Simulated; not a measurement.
# Al₂O₃: a normal mode against strain, part 2 of 2

Aim: map the energy of Al₂O₃ (R3m, No. 160; 5 atoms in the cell) over two coordinates, and find its wells, ridges and stiffness.

DFT LDA, scalar-relativistic, plane waves, PAW.

## (10) Energy over the grid

28 points were computed, 21 more follow by symmetry. Energies in eV, from the relaxed high-symmetry cell:

```tsv
strain +e along z and -e/2 along x and y (%) ↓, amplitude of mode 4 (231 cm⁻¹), largest displacement in the unstrained cell (Å) →	−0.173	−0.115	−0.058	0.000	0.058	0.115	0.173
7.00	0.541	0.453	0.401	0.383	0.401	0.453	0.541
4.67	0.336	0.243	0.187	0.168	0.187	0.243	0.336
2.33	0.219	0.121	0.061	0.042	0.061	0.121	0.219
0.00	0.188	0.083	0.021	0.000	0.021	0.083	0.188
−2.33	0.238	0.129	0.063	0.041	0.063	0.129	0.238
−4.67	0.370	0.256	0.187	0.164	0.187	0.256	0.370
−7.00	0.583	0.464	0.393	0.370	0.393	0.464	0.583
```

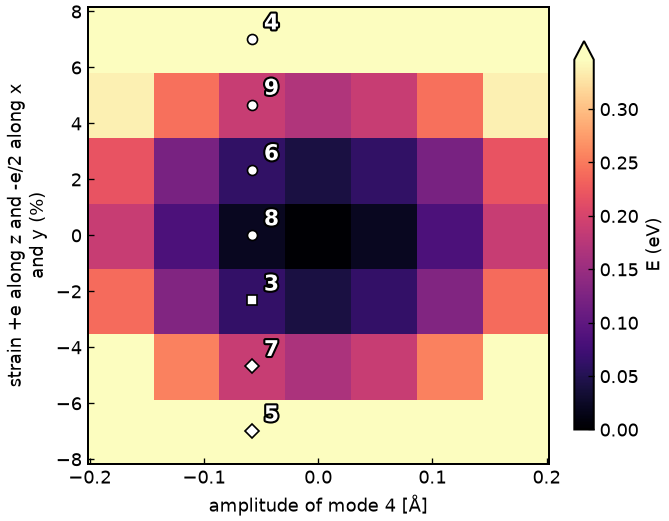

The map; numbers mark the steps of this session that print a point's run. Drawn: one coloured cell a grid point, one colour for all values above the top of the scale.

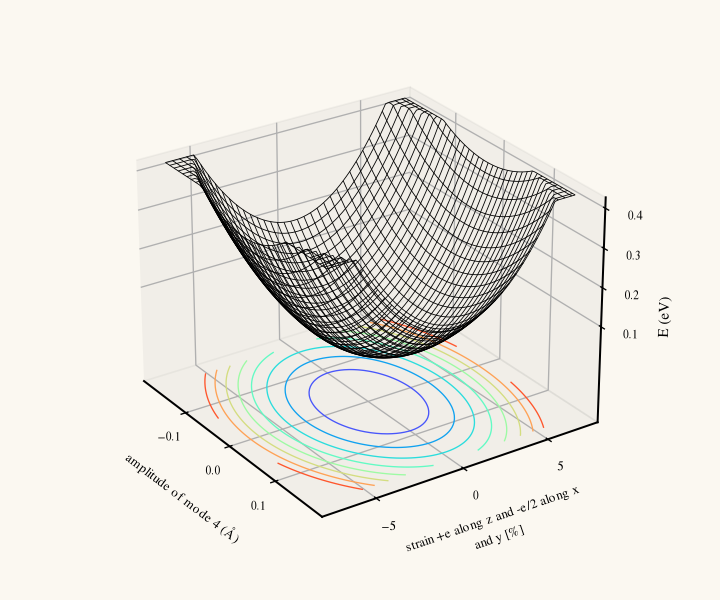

The same map in relief. The picture shows a relief with its contours projected below, the highest walls cut off. Between grid points the surface is interpolated.

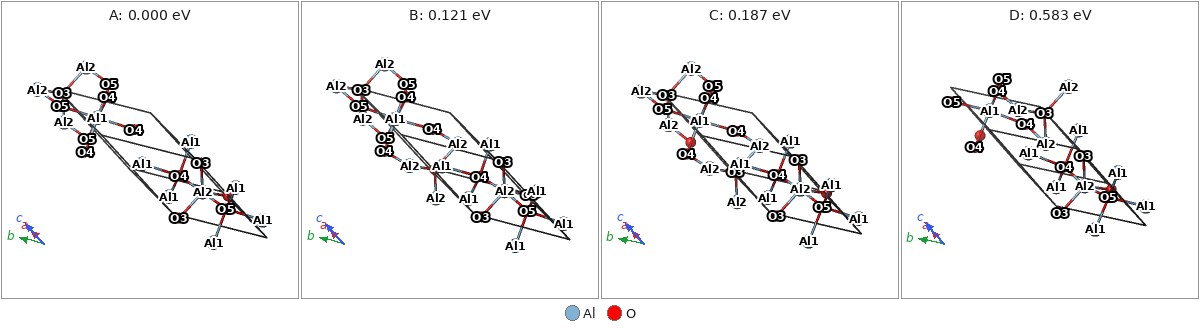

Structures on the grid, at one scale: A at (0.000 Å, 0.00 %); B at (0.115 Å, 2.33 %); C at (0.058 Å, −4.67 %); D at (−0.173 Å, −7.00 %).

On the same grid, band gap on the k-mesh (eV):

```
strain +e along z and -e/2 along x and y (%) ↓, amplitude of mode 4 (231 cm⁻¹), largest displacement in the unstrained cell (Å) →  −0.173  −0.115  −0.058  0.000  0.058  0.115  0.173
                                                                                                                             7.00    4.59    4.64    4.67   4.67   4.67   4.64   4.59
                                                                                                                             4.67    4.50    4.55    4.58   4.59   4.58   4.55   4.50
                                                                                                                             2.33    4.38    4.44    4.47   4.49   4.47   4.44   4.38
                                                                                                                             0.00    4.24    4.31    4.35   4.36   4.35   4.31   4.24
                                                                                                                            −2.33    4.09    4.16    4.21   4.22   4.21   4.16   4.09
                                                                                                                            −4.67    3.94    4.02    4.07   4.08   4.07   4.02   3.94
                                                                                                                            −7.00    3.79    3.88    3.93   3.95   3.93   3.88   3.79
```

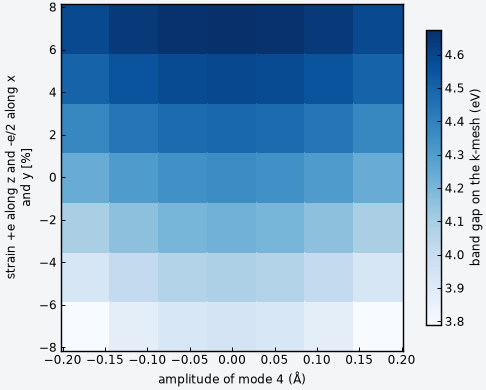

The band gap on the k-mesh over the grid. Drawn: one coloured cell a grid point.

The pressure (GPa) at each point:

| strain +e along z and -e/2 along x and y (%) ↓, amplitude of mode 4 (231 cm⁻¹), largest displacement in the unstrained cell (Å) → | −0.173 | −0.115 | −0.058 | 0.000 | 0.058 | 0.115 | 0.173 |
| --- | --- | --- | --- | --- | --- | --- | --- |
| 7.00 | 7.1 | 6.5 | 6.1 | 6.0 | 6.1 | 6.5 | 7.1 |
| 4.67 | 4.4 | 3.8 | 3.4 | 3.3 | 3.4 | 3.8 | 4.4 |
| 2.33 | 2.4 | 1.8 | 1.4 | 1.3 | 1.4 | 1.8 | 2.4 |
| 0.00 | 1.1 | 0.5 | 0.1 | 0.0 | 0.1 | 0.5 | 1.1 |
| −2.33 | 0.5 | −0.1 | −0.4 | −0.6 | −0.4 | −0.1 | 0.5 |
| −4.67 | 0.7 | 0.1 | −0.2 | −0.3 | −0.2 | 0.1 | 0.7 |
| −7.00 | 1.6 | 1.1 | 0.8 | 0.7 | 0.8 | 1.1 | 1.6 |

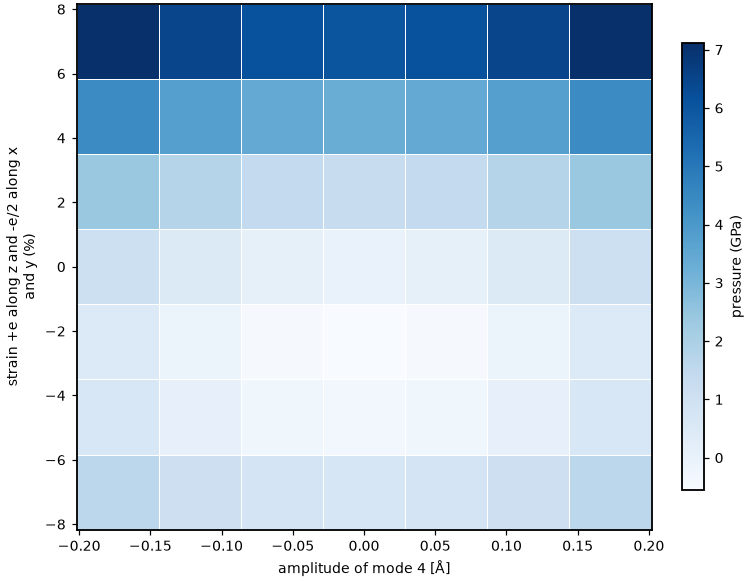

The pressure over the grid. The picture shows one coloured cell a grid point.

## (11) What came out

This closing draws on all 2 parts.

| quantity | value |
| --- | --- |
| lowest point | (0.000 Å, 0.00 %), 0.000 eV |
| highest computed point | (−0.173 Å, −7.00 %), 0.583 eV above the lowest |
| band gap on the k-mesh (eV) | 3.79 at (−0.173 Å, −7.00 %) to 4.67 at (0.000 Å, 7.00 %); 4.36 at the lowest point |
| pressure (GPa) | −0.6 at (0.000 Å, −2.33 %) to 7.1 at (−0.173 Å, 7.00 %); 0.0 at the lowest point |
| time for all points | 5.6 min on 1 thread, shared host |

In words: The lowest computed point is at (0.000 Å, 0.00 %), which is the relaxed high-symmetry cell itself. No other kind of well shows on this grid. The highest computed point, (−0.173 Å, −7.00 %), lies 0.583 eV above the lowest. Round the minimum the two coordinates are nearly uncoupled.

These are semilocal Kohn-Sham gaps, which aren't the measured quantity. Such gaps usually fall short of the measured ones.

Hardware for the timed run behind this: one thread of Intel Xeon 6975P-C (Granite Rapids). The machine was shared with other jobs. The program was a development build.
